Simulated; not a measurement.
# TiFe (Pm-3m): the equilibrium volume

Aim: the volume at which the pressure of TiFe (Pm-3m) vanishes.

Computed with an electronic-structure code (DFT PBEsol, scalar-relativistic, plane waves, PAW, unless a step's input says otherwise).

## Step 1: The starting structure

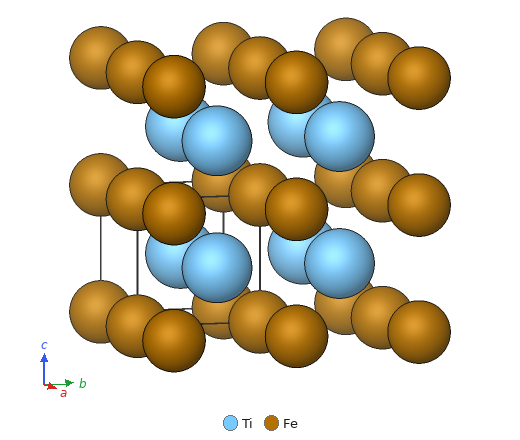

The starting structure, seen slightly off an axis (titanium blue, iron orange). 2×2×2 cells are drawn. Atoms on the faces are drawn again on the opposite ones.

Coordinates:

```
Ti Fe
1.0
     3.00036    0.00000    0.00000
     0.00000    3.00036    0.00000
     0.00000    0.00000    3.00036
Ti Fe
1 1
Direct
  0.50000 0.50000 0.50000
  0.00000 0.00000 0.00000
```

Starting moments: Fe 2.50 μB.

## Step 2: The first run

input.yaml

```yaml
crystal:
  lattice:
    - [3.0003567253, 0.0, 0.0]
    - [0.0, 3.0003567253, 0.0]
    - [0.0, 0.0, 3.0003567253]
  atoms:
    - { symbol: Ti, position: [0.5, 0.5, 0.5] }
    - { symbol: Fe, position: [0.0, 0.0, 0.0], spin: 2.5 }
basis:
  ecutwfc: 420
  ecutrho_ratio: 4
kpoints:
  mp_grid: { grid: [12, 12, 12] }
hamiltonian:
  xc: pbesol
scf:
  occupations: { method: gaussian, width: 0.05 }
output:
  forces: true
  stress: true
  eigenvalues: true
  populations: true
magnetization:
  spin_polarized: true
```

Started as:

```console
dft run input.yaml --threads 4 --pin off --max-ram 7168MiB --backend cpu --events-out ev --progress --plain --runs-dir out
```

Output, shortened:

```text
Warning: RAYON_NUM_THREADS=4 ignored (pool sized by the plan → 4); use --threads N
[...]
Pseudopotentials: kind: paw
Pseudopotential: Ti, paw, valence charge 12, recommended cutoff 420 eV (normal), Ti.paw
Pseudopotential: Fe, paw, valence charge 16, recommended cutoff 420 eV (normal), Fe.paw
Functional definition: PBEsol
[...]
Crystal: 2 atoms, lattice volume = 27.010 Å³
Basis set: ecut = 420 eV, 515 PW (Γ), exchange–correlation on 48×48×48 points (8 copies of the dense FFT grid, shifted against one another)
Bands: 20, of which v1, the nominal top of the filled ones, is band 14 counted from 1 (13 counted from 0)
Symmetry: 48 space group operations
Space group: Pm-3m (ITA 221), of the structure as read, at distance tolerance 3.0e-5 Å
Magnetic group: BNS 221.92 (UNI 1594), of the structure as read, at distance tolerance 3.0e-5 Å
k-points: 84 of 1728
[...]
Starting moments: Σ|m| = 2.5 μB on 1 of 2 sites
[...]
SCF iter   1: F=—  HF=-6924.744314 eV  |F-HF|=—  |Δ(HF+E_count)|=         —  Δρ=2.16e-1 (↑2.16e-1 ↓1.18e-1)  dr2=2.91e0  dr2_m=6.44e0  M=0.027 μB ∫|m|=0.431 μB  β_m=0.30  ethr=3.10e-3  ⟨swp⟩=3.6  Hψ=12598  notcnv=0
[...]
SCF iter  14: F=-6923.587106 eV  HF=-6923.587106 eV  |F-HF|=2.89e-10  |Δ(HF+E_count)|=  2.46e-11  Δρ=5.58e-7 (↑4.41e-7 ↓5.58e-7)  dr2=3.05e-10  dr2_m=9.66e-13  M=0.000 μB ∫|m|=0.000 μB  ethr=1.00e-12  ⟨swp⟩=5.5  Hψ=10093  notcnv=0
[...]
WARN: the starting moments were not kept: the SCF closed with an absolute magnetisation of 5.0e-6 μB, where they sum to 2.5 μB in size (1 site). That is at most 0.1 of that sum. Measured as dr2_m measures the in/out step, that magnetisation stands 1.4e-11 eV from none, at or under the [...]
SCF converged after 14 iterations
Magnetization: 0.0000 μB (14.0000 up, 14.0000 down)
Absolute magnetization: 0.0000 μB (∫|ρ↑−ρ↓|, with the PAW one-centre terms)
Spin contamination: 0.0000 ħ² per cell (⟨S²⟩ above its minimum at these occupations)
Per-site moments (μB) at R_I (Å): [(-1.5037303494869573e-6, 1.0718338721166816), (2.4985288191623287e-6, 1.0718338721166816)]
Free energy (F): -6923.587106 eV
[...]
E sigma→0 (E₀):  -6923.586937 eV
Entropy (-TS):   -0.000339 eV (-0.170 meV/atom)
Fermi energy:    16.356580 eV
[...]
--- Forces (eV/Å), atoms counted from 1 ---
  atom   1  Ti     0.00000000    -0.00000000     0.00000000
  atom   2  Fe    -0.00000000    -0.00000000    -0.00000000
[...]
--- Stress (GPa, compression-positive) ---
      -15.066189      -0.000000       0.000000
       -0.000000     -15.066189       0.000000
        0.000000       0.000000     -15.066189
  P = ⅓ Tr σ = -15.0662 GPa (-150.662 kbar)
--- Band table (eV; the first three rows and the last of 168) ---
  k-point 0 ↑: bands = ["-70.1641", "-40.3007", "-36.3508", "-36.3508", "-36.3508", "-16.5133", "-16.5133", "-16.5133", "9.0510", "12.8657", "12.8657", "15.4608", "15.4608", "15.4608", "17.6001", "17.6001", "19.4277", "19.4277", "19.4277", "25.5868"]
[...]
--- Löwdin populations: 2 sites ---
  site symbol       q [e]    m [muB]
     0     Ti     11.7158    -0.0000
     1     Fe     15.9495     0.0000
  spilling = 0.011956 (of n_electrons = 28.000000)
```

Run time: 2.7 s. Hardware: 4 threads of Arm Neoverse V2, shared host; peak memory 0.41 GiB.

This gives: volume 13.505 Å³/atom, pressure -15.07 GPa, a metal on this mesh, no moment left.

## Step 3: Stepping to 12.154 Å³/atom

input.yaml, as its differences from that of step 2:

```diff
@@ -2,8 +2,8 @@
   lattice:
-    - [3.0003567253, 0.0, 0.0]
-    - [0.0, 3.0003567253, 0.0]
-    - [0.0, 0.0, 3.0003567253]
+    - [2.8968125683, 0.0, 0.0]
+    - [0.0, 2.8968125683, 0.0]
+    - [0.0, 0.0, 2.8968125683]
   atoms:
     - { symbol: Ti, position: [0.5, 0.5, 0.5] }
-    - { symbol: Fe, position: [0.0, 0.0, 0.0], spin: 2.5 }
+    - { symbol: Fe, position: [0.0, 0.0, 0.0], spin: 0.05 }
 basis:
```

Started as:

```console
dft run input.yaml --threads 4 --pin off --max-ram 7168MiB --backend cpu --events-out ev --progress --plain --runs-dir out
```

Output, shortened:

```text
Warning: RAYON_NUM_THREADS=4 ignored (pool sized by the plan → 4); use --threads N
[...]
[... 4 set-up lines as earlier in the session ...]
[...]
Crystal: 2 atoms, lattice volume = 24.309 Å³
Basis set: ecut = 420 eV, 461 PW (Γ), exchange–correlation on 40×40×40 points (8 copies of the dense FFT grid, shifted against one another)
Bands: 19, of which v1, the nominal top of the filled ones, is band 14 counted from 1 (13 counted from 0)
[... 1 set-up line as earlier in the session ...]
Space group: Pm-3m (ITA 221), of the structure as read, at distance tolerance 2.9e-5 Å
Magnetic group: BNS 221.92 (UNI 1594), of the structure as read, at distance tolerance 2.9e-5 Å
k-points: 84 of 1728
[...]
Starting moments: Σ|m| = 0.05 μB on 1 of 2 sites
[...]
WARN: the starting moments were not kept: the SCF closed with an absolute magnetisation of 2.2e-6 μB, where they sum to 0.05 μB in size (1 site). That is at most 0.1 of that sum. Measured as dr2_m measures the in/out step, that magnetisation stands 2.6e-12 eV from none, at or under the [...]
Spin contamination: 0.0000 ħ² per cell (⟨S²⟩ above its minimum at these occupations)
Per-site moments (μB) at R_I (Å): [(-7.212306359281831e-7, 1.0348442255868109), (1.073867713905762e-6, 1.0348442255868109)]
Free energy (F): -6923.691393 eV
[...]
E sigma→0 (E₀):  -6923.691113 eV
Entropy (-TS):   -0.000559 eV (-0.279 meV/atom)
Fermi energy:    18.518273 eV
[...]
--- Forces (eV/Å), atoms counted from 1 ---
  atom   1  Ti     0.00000000    -0.00000000     0.00000000
  atom   2  Fe    -0.00000000     0.00000000    -0.00000000
[...]
--- Stress (GPa, compression-positive) ---
        4.493366       0.000000       0.000000
        0.000000       4.493366      -0.000000
        0.000000      -0.000000       4.493366
  P = ⅓ Tr σ = 4.4934 GPa (44.934 kbar)
--- Band table (eV; the first three rows and the last of 168) ---
  k-point 0 ↑: bands = ["-68.0954", "-37.9422", "-34.2861", "-34.2861", "-34.2861", "-14.1250", "-14.1250", "-14.1250", "10.8583", "14.4501", "14.4501", "17.4670", "17.4670", "17.4670", "19.9055", "19.9055", "22.0138", "22.0138", "22.0138"]
[...]
--- Löwdin populations: 2 sites ---
  site symbol       q [e]    m [muB]
     0     Ti     11.7425    -0.0000
     1     Fe     15.9533     0.0000
  spilling = 0.010865 (of n_electrons = 28.000000)
```

Run time: 2 s. Hardware: 4 threads of Arm Neoverse V2, shared host; peak memory 0.4 GiB.

Read off: volume 12.154 Å³/atom, pressure 4.49 GPa, a metal on this mesh, no moment left.

## Step 4: Next volume: 12.402 Å³/atom

input.yaml, as its differences from that of step 3:

```diff
@@ -2,5 +2,5 @@
   lattice:
-    - [2.8968125683, 0.0, 0.0]
-    - [0.0, 2.8968125683, 0.0]
-    - [0.0, 0.0, 2.8968125683]
+    - [2.9163473793, 0.0, 0.0]
+    - [0.0, 2.9163473793, 0.0]
+    - [0.0, 0.0, 2.9163473793]
   atoms:
```

Started as:

```console
dft run input.yaml --threads 4 --pin off --max-ram 7168MiB --backend cpu --events-out ev --progress --plain --runs-dir out
```

Output, shortened:

```text
Warning: RAYON_NUM_THREADS=4 ignored (pool sized by the plan → 4); use --threads N
[...]
[... 4 set-up lines as earlier in the session ...]
[...]
Crystal: 2 atoms, lattice volume = 24.804 Å³
Basis set: ecut = 420 eV, 461 PW (Γ), exchange–correlation on 40×40×40 points (8 copies of the dense FFT grid, shifted against one another)
Bands: 19, of which v1, the nominal top of the filled ones, is band 14 counted from 1 (13 counted from 0)
[... 2 set-up lines as earlier in the session ...]
Magnetic group: BNS 221.92 (UNI 1594), of the structure as read, at distance tolerance 2.9e-5 Å
k-points: 84 of 1728
[...]
Starting moments: Σ|m| = 0.05 μB on 1 of 2 sites
[...]
WARN: the starting moments were not kept: the SCF closed with an absolute magnetisation of 3.5e-6 μB, where they sum to 0.05 μB in size (1 site). That is at most 0.1 of that sum. Measured as dr2_m measures the in/out step, that magnetisation stands 7.0e-12 eV from none, at or under the [...]
Spin contamination: 0.0000 ħ² per cell (⟨S²⟩ above its minimum at these occupations)
Per-site moments (μB) at R_I (Å): [(-1.1022696195053272e-6, 1.0418227531527633), (1.7322787019457704e-6, 1.0418227531527633)]
Free energy (F): -6923.698302 eV
[...]
E sigma→0 (E₀):  -6923.698073 eV
Entropy (-TS):   -0.000459 eV (-0.230 meV/atom)
Fermi energy:    18.088434 eV
[...]
--- Forces (eV/Å), atoms counted from 1 ---
  atom   1  Ti     0.00000000    -0.00000000    -0.00000000
  atom   2  Fe    -0.00000000     0.00000000    -0.00000000
[...]
--- Stress (GPa, compression-positive) ---
        0.059352       0.000000       0.000000
        0.000000       0.059352       0.000000
        0.000000       0.000000       0.059352
  P = ⅓ Tr σ = 0.0594 GPa (0.594 kbar)
--- Band table (eV; the first three rows and the last of 168) ---
  k-point 0 ↑: bands = ["-68.5071", "-38.4093", "-34.6969", "-34.6969", "-34.6969", "-14.5991", "-14.5991", "-14.5991", "10.4929", "14.1369", "14.1369", "17.0684", "17.0684", "17.0684", "19.4472", "19.4472", "21.4991", "21.4991", "21.4991"]
[...]
--- Löwdin populations: 2 sites ---
  site symbol       q [e]    m [muB]
     0     Ti     11.7368    -0.0000
     1     Fe     15.9524     0.0000
  spilling = 0.011100 (of n_electrons = 28.000000)
```

Wall time 2 s (4 threads of Arm Neoverse V2, shared host); peak memory 0.39 GiB.

In short: volume 12.402 Å³/atom, pressure 0.06 GPa, no gap, no moment left.

## Step 5: The way to zero pressure

```csv
step,level,mesh,relaxed,volume (Å³/atom),pressure (GPa)
2,PBEsol,12×12×12,nothing,13.505,-15.07
3,PBEsol,12×12×12,nothing,12.154,4.49
4,PBEsol,12×12×12,nothing,12.402,0.06
```

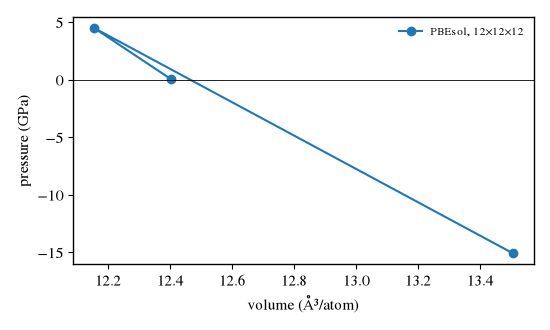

Pressure against volume, run by run.

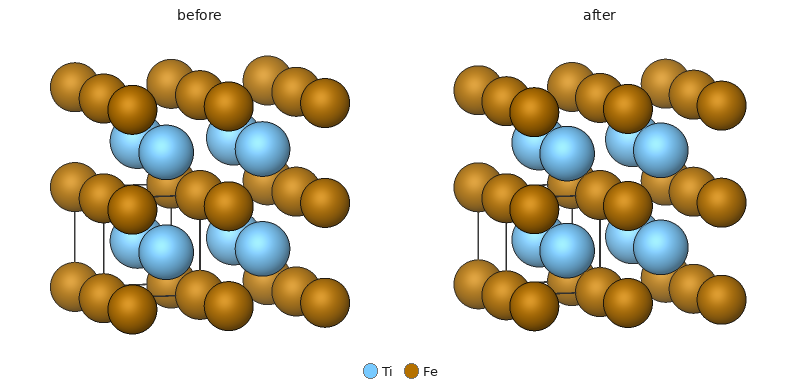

The structure before (left) and after (right), at one scale.

The cell before and after:

| cell as typed | before | after | change |
| --- | --- | --- | --- |
| a (Å) | 3.000 | 2.916 | -2.8 % |
| b (Å) | 3.000 | 2.916 | -2.8 % |
| c (Å) | 3.000 | 2.916 | -2.8 % |
| volume (Å³/atom) | 13.505 | 12.402 | -8.2 % |
| shortest distance (Å) | 2.598 | 2.526 | -2.8 % |
| space group | Pm-3m | Pm-3m | same |

## Step 6: What came out

| quantity | value |
| --- | --- |
| volume | 12.402 Å³/atom |
| pressure | 0.06 GPa |
| conventional cell | a = 2.916 Å, b = 2.916 Å, c = 2.916 Å, α = 90.00°, β = 90.00°, γ = 90.00° |
| gap on the mesh | none (metal) |

What this shows: Over the 3 runs shown the cell moved from 13.50 to 12.40 Å³/atom, a change of -8.2 %, where the pressure is zero within 0.06 GPa. A run loses the moments it was seeded with; other starts can end magnetic.
